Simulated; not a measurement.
**CH (doublet): correlated methods under varied settings at distance C1–H2 = 1.240 Å**

What do other methods and options give for CH (doublet) at this geometry, and how long do they take?

Computed with an electronic-structure code, Gaussian basis. Level: the settings change from run to run.

16 further runs of the same task are left out: 1 for a known fault of the program, 10 that didn't finish, 5 set aside as unsound or not needed.

## Step 1: What is computed

The geometry derives from a PBE0/def2-TZVP stationary point (not a proven minimum). One bond is set to the value named and the two fragments are kept rigid.

2 atoms, charge 0, spin multiplicity 2.

Atoms are counted from 1 here; the program's logs count them from 0.

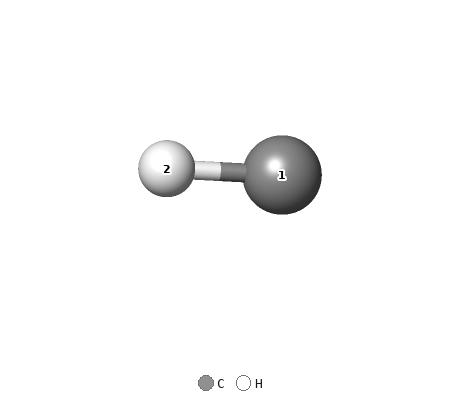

The structure; carbon grey, hydrogen white; atoms are numbered from 1 in the order of the file.

## Step 2: CCSD(T) on UHF/cc-pVTZ

in.yaml reads:

```yaml
crystal:
  periodic: [false, false, false]
  atoms:
    - {symbol: C, position_ang: [0.000000, 0.000000, 0.000000]}
    - {symbol: H, position_ang: [0.000000, 0.000000, 1.240000]}
basis:
  gaussian: {orbitals: cc-pVTZ}
magnetization: {spin_polarized: true, initial_magnetization: 1}
correlation: {method: ccsd_t, electrons: valence}
scf: {lower_state_search: off}
output: {forces: true}
```

Launch:

```bash
dft run in.yaml --threads 1 --pin off --events-out ev --progress --plain --max-ram 2393MiB
```

Standard output, shortened:

```text
Functional definition: HF
  name "HF"
  cite "Fock, Z. Phys. 61, 126 (1930) doi:10.1007/BF01340294"
  parent pbe
[...]
250 factors; integrals over basis functions are off by at most 1.3e-3 eV
[...]
mean field -1041.54361474 eV, -38.2760218580 hartree, gradient 1.5e-6 eV, S^2 1.068045; 1 other end points of the search recorded, 0 dependent functions left out
1 core orbitals not correlated: weight in the atoms' cores, before any rotation towards them, 1.000 or more for the frozen orbitals, at most 0.000 for the correlated occupied ones
reference -1041.54361474 eV, -38.2760218580 hartree; 3, 2 occupied and 40, 41 virtual orbitals, 250 factors
second order -2.57783654 eV of doubles, -0.00000000 eV of singles
cycle   1  -3.00181648 eV  change   -4.2e-1 eV  update   5.4e-2
[...]
cycle  19  -3.39740245 eV  change    1.5e-6 eV  update   6.1e-7
perturbative correction -0.09952443 eV, -0.0036574553 hartree
[...]
Total energy: -1045.04054162 eV, -38.4045315504 hartree
Atom 0 at     0.000000     0.000000     0.000000 Å, force    -0.000000     0.000001     2.287909 eV/Å
Atom 1 at     0.000000     0.000000     1.240000 Å, force     0.000000    -0.000001    -2.287909 eV/Å
Dipole moment:     0.000000     0.000704     0.250112 e Å
Checks for a lower state left out: starts, cluster_reference, orbital_swaps, neighbouring_geometries, increment
```

Run time: 1.4 s. Hardware: 1 thread of Arm Neoverse V1, shared host.

From the report: ⟨S²⟩ of the determinant 1.068 (pure doublet: 0.75); correlation -3.4969 eV; T1 0.106; largest double amplitude 0.09.

## Step 3: CCSD(T) on UHF/6-31G*

in.yaml reads:

```yaml
crystal:
  periodic: [false, false, false]
  atoms:
    - {symbol: C, position_ang: [0.000000, 0.000000, 0.000000]}
    - {symbol: H, position_ang: [0.000000, 0.000000, 1.240000]}
basis:
  gaussian: {orbitals: "6-31G*", fitting: {mean_field: def2-universal-jkfit}}
magnetization: {spin_polarized: true, initial_magnetization: 1}
correlation: {method: ccsd_t, electrons: outside_noble_gas}
accuracy: high
```

Same command.

Standard output, shortened:

```text
Functional definition: HF
  name "HF"
  cite "Fock, Z. Phys. 61, 126 (1930) doi:10.1007/BF01340294"
  parent pbe
[...]
93 factors; integrals over basis functions are off by at most 1.2e-1 eV
[...]
mean field -1041.08633657 eV, -38.2592171954 hartree, gradient 2.4e-8 eV, S^2 1.037853; 10 other end points of the search recorded, 0 dependent functions left out
determinant -1041.08633657 eV, -38.2592171954 hartree, with singles and doubles -1043.71296322 eV, -38.3557439442 hartree
determinant -1039.20520565 eV, -38.1900869091 hartree, with singles and doubles -1042.06326833 eV, -38.2951187751 hartree
determinant -1039.17883785 eV, -38.1891179104 hartree, with singles and doubles -1042.24231114 eV, -38.3016984771 hartree
determinant -1041.02501294 eV, -38.2569635936 hartree, with singles and doubles -1043.76370951 eV, -38.3576088360 hartree
1 core orbitals not correlated: weight in the atoms' cores, before any rotation towards them, 1.000 or more for the frozen orbitals, at most 0.000 for the correlated occupied ones
reference -1041.08633657 eV, -38.2592171954 hartree; 3, 2 occupied and 13, 14 virtual orbitals, 93 factors
second order -1.89765256 eV of doubles, -0.00000000 eV of singles
cycle   1  -2.63090833 eV  change   -4.3e-3 eV  update   6.5e-3
[...]
cycle  32  -2.67077727 eV  change   3.2e-10 eV  update  3.1e-10
perturbative correction -0.05349525 eV, -0.0019659142 hartree
Total energy: -1043.81060910 eV, -38.3593323640 hartree
```

It took 0.45 s on 1 thread of Arm Neoverse V1, shared host.

From the report: ⟨S²⟩ of the determinant 1.038 (pure doublet: 0.75); correlation -2.7243 eV; T1 0.102; largest double amplitude 0.10.

## Step 4: CCSDT(Q)/B/6-31G*

in.yaml reads:

```yaml
crystal:
  periodic: [false, false, false]
  atoms:
    - {symbol: C, position_ang: [0.000000, 0.000000, 0.000000]}
    - {symbol: H, position_ang: [0.000000, 0.000000, 1.240000]}
basis:
  gaussian: {orbitals: "6-31G*"}
magnetization: {spin_polarized: true, initial_magnetization: 1}
hamiltonian: {xc: {name: PBE0}}
correlation: {method: ccsdt_q_b, electrons: valence}
scf: {lower_state_search: light}
```

Same command.

Standard output, shortened:

```text
Functional definition: PBE0
  name "PBE0"
  cite "Adamo & Barone, J. Chem. Phys. 110, 6158 (1999) doi:10.1063/1.478522"
  cite "Perdew, Burke & Ernzerhof, Phys. Rev. Lett. 77, 3865 (1996) doi:10.1103/PhysRevLett.77.3865"
  parent pbe
[...]
276 factors; integrals over basis functions are off by at most 6.4e-8 eV
[...]
mean field -1045.36749709 eV, -38.4165469426 hartree, gradient 8.1e-6 eV, S^2 0.817025; 4 other end points of the search recorded, 0 dependent functions left out
1 core orbitals not correlated: weight in the atoms' cores, before any rotation towards them, 1.000 or more for the frozen orbitals, at most 0.000 for the correlated occupied ones
reference -1040.96480205 eV, -38.2547508840 hartree; 3, 2 occupied and 13, 14 virtual orbitals, 276 factors
second order -2.07992364 eV of doubles, -0.04847167 eV of singles
cycle   1  -2.52608182 eV  change   -4.0e-1 eV  update   5.1e-2
[...]
cycle  21  -2.84120323 eV  change    2.4e-7 eV  update   4.8e-7
perturbative correction -0.00112509 eV, -0.0000413464 hartree
Total energy: -1043.80713037 eV, -38.3592045231 hartree
```

Run time: 2 s. Hardware: 1 thread of Arm Neoverse V1, shared host.

From the report: ⟨S²⟩ of the determinant 0.817 (pure doublet: 0.75); correlation -2.8423 eV; T1 0.050; largest double amplitude 0.10. The orbitals are Kohn-Sham ones, so correlation energy and T1 don't compare with those on Hartree-Fock orbitals.

## Step 5: CASSCF(3,6)/6-31++G**

in.yaml reads:

```yaml
crystal:
  periodic: [false, false, false]
  atoms:
    - {symbol: C, position_ang: [0.000000, 0.000000, 0.000000]}
    - {symbol: H, position_ang: [0.000000, 0.000000, 1.240000]}
basis:
  gaussian: {orbitals: "6-31++G**"}
magnetization: {spin_polarized: false, initial_magnetization: 1}
correlation: {active_space: {window: {electrons: 3, orbitals: 6}}}
```

Same command.

Standard output:

```text
Functional definition: HF
  name "HF"
  cite "Fock, Z. Phys. 61, 126 (1930) doi:10.1007/BF01340294"
  parent pbe
  exchange = exact_x
  correlation = 0
226 factors; integrals over basis functions are off by at most 1.2e-3 eV
mean field evaluation 1: about -1040.6224 eV, gradient 7.5e0 eV
mean field evaluation 2: about -1040.6223 eV, gradient 7.5e0 eV
mean field evaluation 4: about -1041.0857 eV, gradient 8.4e-1 eV
mean field evaluation 8: about -1041.0924 eV, gradient 3.5e-4 eV
mean field evaluation 16: about -1041.0924 eV, gradient 2.9e-4 eV
mean field evaluation 32: about -1040.6543 eV, gradient 9.1e0 eV
mean field -1041.09244823 eV, -38.2594417947 hartree, gradient 1.5e-6 eV, S^2 0.750000; 5 other end points of the search recorded, 0 dependent functions left out
reference -1041.09244823 eV, -38.2594417947 hartree; 4, 3 occupied and 21, 22 virtual orbitals, 226 factors
state -1042.33499986 eV, -38.3051047250 hartree
Total energy: -1042.33499986 eV, -38.3051047250 hartree
```

Wall time 0.33 s (1 thread of Arm Neoverse V1, shared host).

From the report: 90 determinants; active occupations 1.92, 1.00, 0.05, 0.01, 0.01, 0.01.

## Step 6: CISD/6-31++G**

in.yaml reads:

```yaml
crystal:
  periodic: [false, false, false]
  atoms:
    - {symbol: C, position_ang: [0.000000, 0.000000, 0.000000]}
    - {symbol: H, position_ang: [0.000000, 0.000000, 1.240000]}
basis:
  gaussian: {orbitals: "6-31++G**", fitting: {mean_field: def2-universal-jkfit}}
magnetization: {spin_polarized: false, initial_magnetization: 1}
hamiltonian: {pseudopotentials: {relativity: none}}
correlation: {active_space: {ras: {orbitals: [2, 1, 21], electrons: 5, max_holes: 2, max_particles: 2}, fixed_orbitals: true}}
scf: {lower_state_search: full}
```

Same command.

Standard output:

```text
Functional definition: HF
  name "HF"
  cite "Fock, Z. Phys. 61, 126 (1930) doi:10.1007/BF01340294"
  parent pbe
  exchange = exact_x
  correlation = 0
93 factors; integrals over basis functions are off by at most 3.3e-1 eV
mean field evaluation 1: about -1040.6221 eV, gradient 7.5e0 eV
mean field evaluation 2: about -1041.0437 eV, gradient 3.4e0 eV
mean field evaluation 4: about -1041.0921 eV, gradient 1.5e-1 eV
mean field evaluation 8: about -1041.0730 eV, gradient 1.8e0 eV
mean field evaluation 16: about -1037.5763 eV, gradient 9.6e-7 eV
mean field evaluation 32: about -1040.8994 eV, gradient 4.3e0 eV
mean field -1041.09234096 eV, -38.2594378526 hartree, gradient 7.3e-7 eV, S^2 0.750000; 8 other end points of the search recorded, 0 dependent functions left out
reference -1041.09234096 eV, -38.2594378526 hartree; 4, 3 occupied and 21, 22 virtual orbitals, 93 factors
state -1044.04301936 eV, -38.3678732837 hartree
Total energy: -1044.04301936 eV, -38.3678732837 hartree
```

Run time: 0.51 s. Hardware: 1 thread of Arm Neoverse V1, shared host.

From the report: 1,626 determinants.

## Step 7: BCCD(T) on ROHF/cc-pVTZ

in.yaml reads:

```yaml
crystal:
  periodic: [false, false, false]
  atoms:
    - {symbol: C, position_ang: [0.000000, 0.000000, 0.000000]}
    - {symbol: H, position_ang: [0.000000, 0.000000, 1.240000]}
basis:
  gaussian: {orbitals: cc-pVTZ}
magnetization: {spin_polarized: false, initial_magnetization: 1}
correlation: {method: bccd_t, electrons: all, diis_vectors: 2}
```

Same command.

Standard output, shortened:

```text
Functional definition: HF
  name "HF"
  cite "Fock, Z. Phys. 61, 126 (1930) doi:10.1007/BF01340294"
  parent pbe
[...]
250 factors; integrals over basis functions are off by at most 1.3e-3 eV
[...]
mean field -1041.34655795 eV, -38.2687801545 hartree, gradient 2.9e-6 eV, S^2 0.750000; 3 other end points of the search recorded, 0 dependent functions left out
[...]
determinant -1041.34655795 eV, -38.2687801545 hartree, with singles and doubles -1045.29984823 eV, -38.4140608928 hartree
determinant -1037.85880214 eV, -38.1406074927 hartree, with singles and doubles -1041.87326524 eV, -38.2881362905 hartree
reference -1041.34655795 eV, -38.2687801545 hartree; 4, 3 occupied and 40, 41 virtual orbitals, 250 factors
second order -3.11897759 eV of doubles, -0.07920410 eV of singles
cycle   1  -3.86681335 eV  change   -4.4e-1 eV  update   1.7e-2
[...]
cycle  11  -3.87830815 eV  change    4.4e-6 eV  update   2.7e-6
perturbative correction -0.10369764 eV, -0.0038108180 hartree
Total energy: -1045.32856373 eV, -38.4151161681 hartree
```

It took 1.1 s on 1 thread of Arm Neoverse V1, shared host.

From the report: correlation -3.9820 eV; largest double amplitude 0.08.

## Step 8: CISDT/def2-TZVP

in.yaml reads:

```yaml
crystal:
  periodic: [false, false, false]
  atoms:
    - {symbol: C, position_ang: [0.000000, 0.000000, 0.000000]}
    - {symbol: H, position_ang: [0.000000, 0.000000, 1.240000]}
basis:
  gaussian: {orbitals: def2-TZVP}
magnetization: {spin_polarized: false, initial_magnetization: 1}
correlation: {active_space: {ras: {orbitals: [2, 1, 33], electrons: 5, max_holes: 3, max_particles: 3}, fixed_orbitals: true}}
accuracy: high
output: {forces: true}
```

The command is unchanged.

Standard output, shortened:

```text
Functional definition: HF
  name "HF"
  cite "Fock, Z. Phys. 61, 126 (1930) doi:10.1007/BF01340294"
  parent pbe
[...]
485 factors; integrals over basis functions are off by at most 3.7e-9 eV
[...]
mean field -1041.36753027 eV, -38.2695508733 hartree, gradient 1.2e-8 eV, S^2 0.750000; 2 other end points of the search recorded, 0 dependent functions left out
reference -1041.36753027 eV, -38.2695508733 hartree; 4, 3 occupied and 33, 34 virtual orbitals, 485 factors
state -1044.92296831 eV, -38.4002108111 hartree
[...]
Total energy: -1044.92296831 eV, -38.4002108111 hartree
Atom 0 at     0.000000     0.000000     0.000000 Å, force     0.000000    -0.000000     2.339407 eV/Å
Atom 1 at     0.000000     0.000000     1.240000 Å, force    -0.000000     0.000000    -2.339407 eV/Å
Dipole moment:    -0.000000    -0.000000     0.259261 e Å
```

Run time: 2.5 s. Hardware: 1 thread of Arm Neoverse V1, shared host.

From the report: 57,970 determinants.

## Step 9: CCSD/cc-pVTZ

in.yaml reads:

```yaml
crystal:
  periodic: [false, false, false]
  atoms:
    - {symbol: C, position_ang: [0.000000, 0.000000, 0.000000]}
    - {symbol: H, position_ang: [0.000000, 0.000000, 1.240000]}
basis:
  gaussian: {orbitals: cc-pVTZ}
magnetization: {spin_polarized: false, initial_magnetization: 1}
hamiltonian: {xc: {name: PBE0}}
correlation: {method: ccsd, electrons: valence}
output: {forces: true}
```

Launched as before.

Standard output, shortened:

```text
Functional definition: PBE0
  name "PBE0"
  cite "Adamo & Barone, J. Chem. Phys. 110, 6158 (1999) doi:10.1063/1.478522"
  cite "Perdew, Burke & Ernzerhof, Phys. Rev. Lett. 77, 3865 (1996) doi:10.1103/PhysRevLett.77.3865"
  parent pbe
[...]
250 factors; integrals over basis functions are off by at most 1.3e-3 eV
[...]
mean field -1045.72733349 eV, -38.4297706863 hartree, gradient 4.2e-6 eV, S^2 0.750000; 0 other end points of the search recorded, 0 dependent functions left out
[...]
1 core orbitals not correlated: weight in the atoms' cores, before any rotation towards them, 1.000 or more for the frozen orbitals, at most 0.000 for the correlated occupied ones
reference -1041.26148756 eV, -38.2656538756 hartree; 3, 2 occupied and 40, 41 virtual orbitals, 250 factors
second order -2.90858126 eV of doubles, -0.13347895 eV of singles
cycle   1  -3.45374946 eV  change   -4.1e-1 eV  update   5.0e-2
[...]
cycle  12  -3.66839136 eV  change    9.5e-8 eV  update   7.0e-7
[...]
Total energy: -1044.92987892 eV, -38.4004647714 hartree
Atom 0 at     0.000000     0.000000     0.000000 Å, force    -0.000000    -0.000000     2.370036 eV/Å
Atom 1 at     0.000000     0.000000     1.240000 Å, force     0.000000     0.000000    -2.370036 eV/Å
Dipole moment:     0.000000     0.000000     0.252763 e Å
```

It took 1.5 s on 1 thread of Arm Neoverse V1, shared host.

From the report: correlation -3.6684 eV; T1 0.017; largest double amplitude 0.08. The orbitals are Kohn-Sham ones, so correlation energy and T1 don't compare with those on Hartree-Fock orbitals.

## Step 10: CCSD(T) on ROHF/cc-pVTZ

Edit in.yaml of step 9 so:

```diff
@@ -8,4 +8,4 @@
 magnetization: {spin_polarized: false, initial_magnetization: 1}
-hamiltonian: {xc: {name: PBE0}}
-correlation: {method: ccsd, electrons: valence}
+correlation: {method: ccsd_t, electrons: outside_noble_gas}
+accuracy: high
 output: {forces: true}
```

Same command.

Standard output, shortened:

```text
Functional definition: HF
  name "HF"
  cite "Fock, Z. Phys. 61, 126 (1930) doi:10.1007/BF01340294"
  parent pbe
[...]
589 factors; integrals over basis functions are off by at most 3.4e-9 eV
[...]
mean field -1041.34655948 eV, -38.2687802107 hartree, gradient 2.7e-8 eV, S^2 0.750000; 3 other end points of the search recorded, 0 dependent functions left out
[...]
determinant -1041.34655948 eV, -38.2687802107 hartree, with singles and doubles -1045.02721085 eV, -38.4040416539 hartree
determinant -1037.85880351 eV, -38.1406075431 hartree, with singles and doubles -1041.59697664 eV, -38.2779828719 hartree
1 core orbitals not correlated: weight in the atoms' cores, before any rotation towards them, 1.000 or more for the frozen orbitals, at most 0.000 for the correlated occupied ones
reference -1041.34655948 eV, -38.2687802107 hartree; 3, 2 occupied and 40, 41 virtual orbitals, 589 factors
second order -2.84132672 eV of doubles, -0.07824520 eV of singles
cycle   1  -3.58829268 eV  change   -2.4e-1 eV  update   1.7e-2
[...]
cycle  23  -3.60212864 eV  change  -2.7e-10 eV  update  2.1e-10
perturbative correction -0.09812368 eV, -0.0036059788 hartree
[...]
Total energy: -1045.04681180 eV, -38.4047619754 hartree
Atom 0 at     0.000000     0.000000     0.000000 Å, force    -0.000000    -0.000000     2.308828 eV/Å
Atom 1 at     0.000000     0.000000     1.240000 Å, force     0.000000     0.000000    -2.308828 eV/Å
Dipole moment:     0.000000     0.000000     0.248411 e Å
```

Run time: 3.3 s. Hardware: 1 thread of Arm Neoverse V1, shared host.

From the report: correlation -3.7003 eV; T1 0.018; largest double amplitude 0.08.

## Step 11: The runs in one table

Where basis and cores are those of an earlier FCI/cc-pVTZ run (-1045.0676 eV), and the state is the same kind, the miss against it is given.

| level | correlated | functions | energy (eV) | from FCI (meV) | time |
| --- | --- | --- | --- | --- | --- |
| CCSD(T) on UHF/cc-pVTZ | valence | 44 | -1045.0405 | 27.0 | 1.4 s |
| CCSD(T) on UHF/6-31G* | outside noble gas | 17 | -1043.8106 |  | 0.45 s |
| CCSDT(Q)/B/6-31G* (on PBE0 orbitals) | valence | 17 | -1043.8071 |  | 2 s |
| CASSCF(3,6)/6-31++G** |  | 25 | -1042.3350 |  | 0.33 s |
| CISD/6-31++G** | valence | 25 | -1044.0430 |  | 0.51 s |
| BCCD(T) on ROHF/cc-pVTZ | all | 44 | -1045.3286 |  | 1.1 s |
| CISDT/def2-TZVP | valence | 37 | -1044.9230 |  | 2.5 s |
| CCSD/cc-pVTZ (on PBE0 orbitals) | valence | 44 | -1044.9299 | 137.7 | 1.5 s |
| CCSD(T) on ROHF/cc-pVTZ | outside noble gas | 44 | -1045.0468 | 20.7 | 3.3 s |

## Step 12: Outcome

| quantity | value |
| --- | --- |
| runs | 9 |
| quickest | CASSCF(3,6)/6-31++G**, 0.33 s |
| slowest | CCSD(T) on ROHF/cc-pVTZ, 3.3 s |

Total energies in different bases, with other cores or another treatment of relativity can't be set against each other. CCSD(T) on ROHF/cc-pVTZ took 10 times as long as CASSCF(3,6)/6-31++G**; the jobs differ in more than the method. Among the correlated runs with a miss given, it spans +21 to +138 meV. Cores frozen from Kohn-Sham orbitals shift the total energy.
